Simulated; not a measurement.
CsGdS2: single-point calculation

System: CsGdS2 (R-3m, 4 atoms in the cell).
Method: DFT, LDA, PAW with the program's default frozen-core files, scalar-relativistic, spin-polarised.

The structure derives from an entry of the Crystallography Open Database. It belongs to a series of runs on one base structure; here: collinear moments, PAW files.

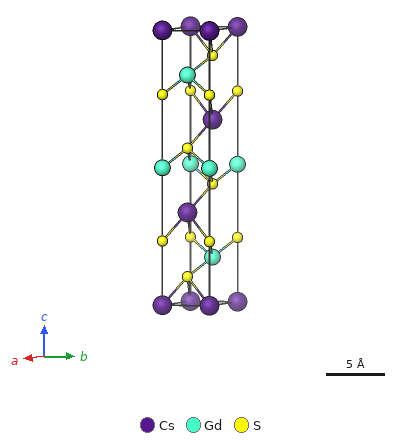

*The structure (ball-and-stick view of the cell 3 times as large as that of the calculation, set on its symmetry axes, seen at an oblique angle). An atom can appear more than once, as a periodic image.*

Near neighbours in the periodic cell (some may lie outside the picture): Cs has 6 S at 3.38 Å; Gd has 6 S at 2.87 Å; S has 3 Cs at 3.38 Å and 3 Gd at 2.87 Å.

### The input
```yaml
crystal:
  lattice:
    - [2.05862, 1.1885448112, 8.0136]
    - [-2.05862, 1.1885448112, 8.0136]
    - [0.0, -2.3770896223, 8.0136]
  atoms:
    - { symbol: Cs, position: [0.0, 0.0, 0.0] }
    - { symbol: Gd, position: [0.5, 0.5, 0.5], spin: 7.0 }
    - { symbol: S, position: [0.2336, 0.2336, 0.2336] }
    - { symbol: S, position: [0.7664, 0.7664, 0.7664] }
magnetization:
  spin_polarized: true
kpoints:
  mp_grid: { grid: [8, 8, 8] }
scf:
  occupations: { method: fermi_dirac, width: 0.05 }
hamiltonian:
  xc: lda
  pseudopotentials: { kind: paw }
output:
  forces: true
  stress: true
  eigenvalues: true
```

Launch command:
```bash
dft run input.yaml --threads 2 --pin off --max-ram 4096MiB --backend cpu --events-out ev --progress --plain --runs-dir out
```

### Log
```
basis.fft_grid_basis auto: the FFT boxes are laid along the combinations [[1, 0, -1], [0, 1, -1], [0, 0, 1]] of the cell's own vectors, 4.117, 4.117 and 8.359 Å long. The dense box has 30×30×60 points. Along the cell's own vectors, as sized, it would have 60×60×60, 4.00 times as many. Of the 12 symmetry operations that the crystal satisfies within crystal.symmetry.tolerance (time reversal apart; of a slab, those that keep its plane) the dense box along the cell's own vectors carries 12, and the one as laid loses 8 of those. basis.fft_grid_basis: typed keeps the cell's own vectors: state it where this run's energies or levels are differenced outside the engine with another run's, or held beside a run that keeps those vectors.
Engine: dft, aarch64-unknown-linux-gnu
Pseudopotentials: kind: paw
Pseudopotential: Cs, paw, valence charge 9, recommended cutoff 420 eV (normal), Cs.paw
Pseudopotential: Gd, paw, valence charge 18, recommended cutoff 420 eV (normal), Gd.paw
Pseudopotential: S, paw, valence charge 6, recommended cutoff 420 eV (normal), S.paw
Functional definition: SPW92
  exchange = slater_x
  correlation = pw_c
Crystal: 4 atoms, lattice volume = 117.644 Å³
Basis set: ecut = 420 eV, 2253 PW (Γ), FFT grids on a1−a3, a2−a3, a3
Bands: 28, of which v1, the nominal top of the filled ones, is band 20 counted from 1 (19 counted from 0)
Symmetry: 12 space group operations
Space group: R-3m (ITA 166), of the structure as read, at distance tolerance 4.9e-5 Å
Magnetic group: BNS 166.97 (UNI 1327), of the structure as read, at distance tolerance 4.9e-5 Å
k-points: 65 of 512
Non-local potential: Cs, projectors of the file, l = 0: 3, l = 1: 2, l = 2: 2, l = 3: 2
Non-local potential: Gd, projectors of the file, l = 0: 3, l = 1: 2, l = 2: 2, l = 3: 3
Non-local potential: S, projectors of the file, l = 0: 2, l = 1: 2, l = 2: 2
PAW form: soft (Blöchl's): semilocal exchange-correlation on the pseudo side does not see the compensation charge
PAW frozen core: Cs, regenerated for the run's functional, and the local potential with it (the file was generated under x = pbe(κ = 0.804, μ = 0.2195149727645171), c = pbe(β = 0.06672455060314922))
PAW frozen core: Gd, regenerated for the run's functional, and the local potential with it (the file was generated under x = pbe(κ = 0.804, μ = 0.2195149727645171), c = pbe(β = 0.06672455060314922))
PAW frozen core: S, regenerated for the run's functional, and the local potential with it (the file was generated under x = pbe(κ = 0.804, μ = 0.2195149727645171), c = pbe(β = 0.06672455060314922))
PAW one-centre angular grid: Cs, 194 points (default); XC on 64 Gauss nodes
PAW one-centre angular grid: Gd, 590 points (default); XC on 64 Gauss nodes
PAW one-centre angular grid: S, 110 points (default); XC on 64 Gauss nodes
Initial density: superposition of atomic densities (chi_scale 0.1, normalization cell, long waves kept (reshape's long-wave potential 0.09 eV rms))
Starting moments: Σ|m| = 7 μB on 1 of 4 sites
Initial wavefunctions: pseudopotential atomic-orbital guess
Functional: x = slater, c = lda
iter 1 solved again at ethr=1.95e-3 eV; its pass at ethr=3.10e-3 eV (dr2=7.60e-1 eV) is discarded
SCF iter   1: F=—  HF=-16378.244176 eV  |F-HF|=—  |Δ(HF+E_count)|=         —  Δρ=1.83e-2 (↑1.83e-2 ↓1.37e-2)  dr2=7.72e-1  dr2_m=1.49e-1  M=6.995 μB ∫|m|=6.995 μB  β_m=0.30  ethr=1.95e-3  ⟨swp⟩=1.0  Hψ=21595  notcnv=0
Mixer restart at iter 1: flushing history
preconditioner: auto → Resta (q_TF=auto, 2.270 Å⁻¹)  ε∞=5.8  [insulator: Δε(μ)=0.400 eV  Ē_g=8.879 eV  σ=0.050 eV  W_gap=0.82  n_scr=28 (ndim 8)  ℏωp=19.4 eV  f_vac=0.000  D(μ)=0.09/eV (n_scr^D=0)  ε∞_Penn≈5.8]
spin=Collinear: Resta preconditioning applied to the charge; magnetization (m = ρ↑ − ρ↓) channel mixes plain (no charge-response kernel on spin).
SCF iter   2: F=—  HF=-16378.084204 eV  |F-HF|=—  |Δ(HF+E_count)|=   1.60e-1  Δρ=1.25e-2 (↑1.13e-2 ↓1.25e-2)  dr2=3.65e-1  dr2_m=9.22e-2  M=6.999 μB ∫|m|=7.000 μB  β_m=0.55  ethr=1.95e-3  ⟨swp⟩=2.9  Hψ=5187  notcnv=0
SCF iter   3: F=—  HF=-16378.166682 eV  |F-HF|=—  |Δ(HF+E_count)|=   8.25e-2  Δρ=5.38e-3 (↑5.22e-3 ↓5.38e-3)  dr2=5.15e-2  dr2_m=2.20e-2  M=7.000 μB ∫|m|=7.003 μB  β_m=0.63  ethr=9.35e-4  ⟨swp⟩=3.0  Hψ=7876  notcnv=0  defer=128
SCF iter   4: F=—  HF=-16378.203487 eV  |F-HF|=—  |Δ(HF+E_count)|=   3.68e-2  Δρ=1.95e-3 (↑1.26e-3 ↓1.95e-3)  dr2=1.25e-2  dr2_m=4.51e-4  M=7.000 μB ∫|m|=7.022 μB  β_m=0.74  ethr=1.32e-4  ⟨swp⟩=3.0  Hψ=7982  notcnv=0  defer=129
SCF iter   5: F=—  HF=-16378.205394 eV  |F-HF|=—  |Δ(HF+E_count)|=   1.91e-3  Δρ=7.21e-4 (↑2.41e-4 ↓7.21e-4)  dr2=1.18e-3  dr2_m=1.31e-4  M=7.000 μB ∫|m|=7.033 μB  β_m=0.83  ethr=3.21e-5  ⟨swp⟩=2.3  Hψ=7586  notcnv=0  defer=128
SCF iter   6: F=—  HF=-16378.205727 eV  |F-HF|=—  |Δ(HF+E_count)|=   3.32e-4  Δρ=1.09e-4 (↑1.09e-4 ↓7.60e-5)  dr2=4.92e-5  dr2_m=1.97e-6  M=7.000 μB ∫|m|=7.037 μB  β_m=0.92  ethr=3.02e-6  ⟨swp⟩=2.0  Hψ=6212  notcnv=0  defer=129
SCF iter   7: F=—  HF=-16378.205733 eV  |F-HF|=—  |Δ(HF+E_count)|=   6.51e-6  Δρ=2.53e-5 (↑2.53e-5 ↓2.16e-5)  dr2=4.25e-6  dr2_m=7.06e-8  M=7.000 μB ∫|m|=7.038 μB  β_m=0.88  ethr=1.26e-7  ⟨swp⟩=2.1  Hψ=6707  notcnv=0  defer=123
SCF iter   8: F=—  HF=-16378.205732 eV  |F-HF|=—  |Δ(HF+E_count)|=   1.16e-6  Δρ=6.27e-6 (↑5.86e-6 ↓6.27e-6)  dr2=4.16e-7  dr2_m=2.79e-9  M=7.000 μB ∫|m|=7.038 μB  β_m=0.94  ethr=1.09e-8  ⟨swp⟩=2.0  Hψ=4866  notcnv=0  defer=123
SCF iter   9: F=-16378.205732 eV  HF=-16378.205732 eV  |F-HF|=6.54e-9  |Δ(HF+E_count)|=   2.36e-8  Δρ=1.82e-6 (↑1.68e-6 ↓1.82e-6)  dr2=2.82e-8  dr2_m=4.44e-10  M=7.000 μB ∫|m|=7.038 μB  ethr=2.56e-10  ⟨swp⟩=9.9  Hψ=19048  notcnv=0
SCF 1 converged in 9 iterations: F = -16378.205732 eV  dr2 = 2.82e-8
  greatest PAW one-centre occupation: 0.997 electrons in one spin orbital (limit 2), on the Gd atom at site 1 (counted from 0), in its partial waves of l = 0
```

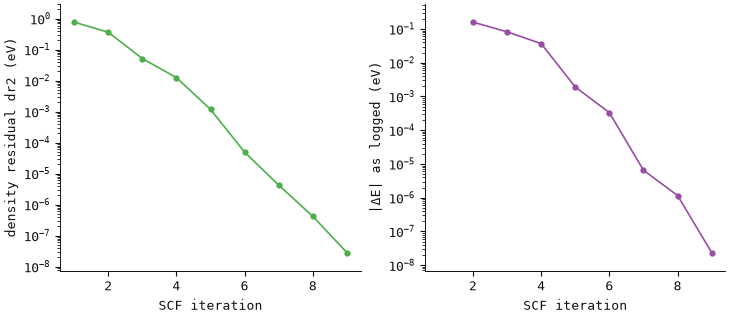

*Convergence of the self-consistent field: density residual dr2 and size of the energy change against the SCF iteration.*

The residual falls at every step.

```
SCF converged after 9 iterations
Magnetization: 7.0000 μB (23.0000 up, 16.0000 down)
Absolute magnetization: 7.0379 μB (∫|ρ↑−ρ↓|, with the PAW one-centre terms)
Spin contamination: 0.0102 ħ² per cell (⟨S²⟩ above its minimum at these occupations)
Per-site moments (μB) at R_I (Å): [(0.00022285572552453462, 1.3927219535090294), (6.901621282778174, 1.184087501901226), (-0.004725921838044854, 1.1840875019012265), (-0.004725921838044835, 1.184087501901226)]
Free energy (F): -16378.205732 eV
Harris-Foulkes:  -16378.205732 eV  (|F-HF|=6.54e-9)
Internal energy: -16378.205732 eV  (E = F + TS)
E sigma→0 (E₀):  -16378.205732 eV
Entropy (-TS):   -0.000000 eV (-0.000 meV/atom)
Fermi energy:    7.157257 eV
--- Per-component energies (eV) ---
  E_band       = -121.124556
  E_kinetic    = 757.738208
  E_local      = -3414.638609  (includes V_loc(G=0)·N_el)
  E_nonlocal   = 388.959504
  E_hartree    = 1423.321672
  E_xc         = -597.272159
  E_vxc        = -555.376664  (∫ρ·V_xc dr)
  E_paw        = -12287.492467  (= ΣΔE_a)
  E_vpaw       = -144.450518  (= ΣTr[D̂ρ^β])
  E_aug_tail   = 0.000002  (compensation charges beyond the density's cutoff)
  E_ewald      = -2650.677867
  E_core_change = 1.855984  (= ΣΔE_core)
  E_smearing   = -0.000000  (= −TS)
  E_closure    = -0.000000  (closes the sum)
  Σ components = -16378.205732   (vs F -16378.205732, Δ=0.00e0)
--- Forces (eV/Å), atoms counted from 1 ---
  atom   1  Cs     0.00000000    -0.00000000    -0.00000000
  atom   2  Gd    -0.00000000     0.00000000     0.00000000
  atom   3  S      0.00000000    -0.00000000    -1.17045803
  atom   4  S      0.00000000     0.00000000     1.17045803
  max |Σ_I F_I| component: 2.30e-31 eV/Å
--- Stress (GPa, compression-positive) ---
       -4.071878       0.000000       0.000000
        0.000000      -4.071878      -0.000000
        0.000000      -0.000000      -4.829312
  P = ⅓ Tr σ = -4.3244 GPa (-43.244 kbar)
--- Band table (eV; the first three rows and the last of 130) ---
  k-point 0 ↑: bands = ["-37.4241", "-14.8804", "-14.7512", "-14.7512", "-14.1697", "-4.5480", "-4.2393", "-0.5912", "-0.4104", "-0.4104", "3.0071", "3.0071", "3.0252", "3.0404", "3.0611", "3.0611", "3.0961", "3.7770", "5.0787", "5.0787", "6.4543", "6.5934", "6.5934", "9.3411", "9.6661", "9.6661", "9.8899", "11.2742"]
  k-point 1 ↑: bands = ["-37.4230", "-14.8738", "-14.7797", "-14.7572", "-14.1467", "-4.4809", "-4.2177", "-0.6454", "-0.6037", "-0.4595", "3.0064", "3.0132", "3.0294", "3.0401", "3.0507", "3.0602", "3.0863", "3.9938", "5.0331", "5.1360", "5.9571", "6.3359", "6.4154", "9.4163", "9.7610", "9.9549", "10.4140", "11.2738"]
  k-point 2 ↑: bands = ["-37.4204", "-14.8595", "-14.8454", "-14.7715", "-14.0906", "-4.3184", "-4.1754", "-1.0544", "-0.6976", "-0.5741", "3.0155", "3.0261", "3.0264", "3.0379", "3.0556", "3.0588", "3.0672", "4.2942", "4.7548", "5.2421", "5.2747", "6.0832", "6.0976", "9.0759", "10.4076", "10.5437", "10.6769", "11.6457"]
  k-point 64 ↓: bands = ["-34.5224", "-14.1709", "-12.7691", "-12.5886", "-12.5886", "-4.7250", "-3.8944", "-0.7191", "-0.4100", "-0.4100", "4.4336", "5.2918", "5.2918", "5.4030", "6.1523", "6.1523", "7.9430", "8.0322", "8.0322", "8.1083", "8.2123", "8.3232", "8.3232", "10.2602", "10.2942", "10.3904", "10.3904", "11.7686"]
```

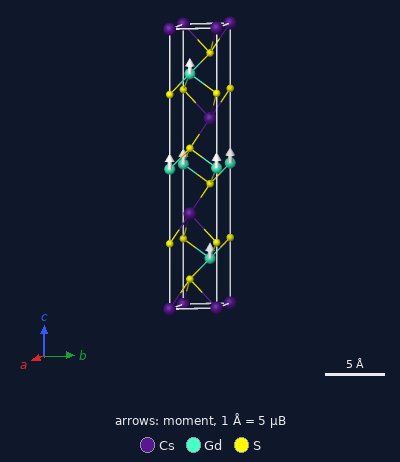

*Magnetic moments of the sites as white arrows (ball-and-stick view of the cell 3 times as large as that of the calculation, set on its symmetry axes, seen slightly off an axis); small moments hardly show. The run is collinear, so the axis drawn is arbitrary.*

Site moments: Gd2 (6.90 μB). They are counted near the atoms and needn't add up to the moment of the cell. Atoms are counted from 1 in the order of the input.

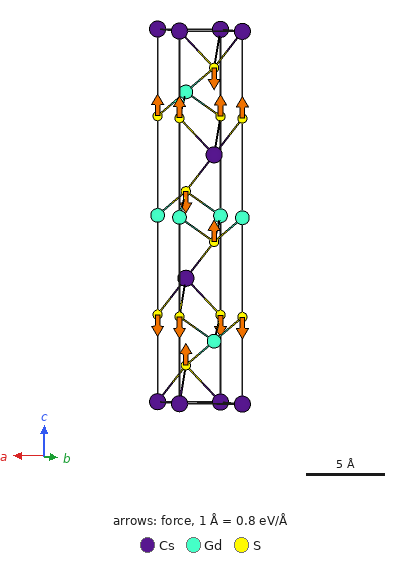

*Forces on the atoms as orange arrows (ball-and-stick view of the cell 3 times as large as that of the calculation, set on its symmetry axes, seen at an oblique angle).*

The largest act on S3, S4 (1.17 eV/Å). Atoms are counted from 1 in the order of the input and aren't labelled in the picture. The geometry is not a stationary point of this energy.

### Results in brief

```csv
quantity,value
outcome,converged
space group (tolerance 0.01 Å),R-3m (166)
electrons treated,39
free energy,−16378.2057 eV
Fermi energy,7.157 eV
net moment of the cell,7.00 μB
integrated absolute moment,7.04 μB
pressure,−4.32 GPa
largest force (length of the vector),1.170 eV/Å
hardware,"2 threads of Arm Neoverse V2, 24 GiB of memory available, shared host"
wall time,18 s (CPU time 34 s)
peak memory,0.63 GiB
```
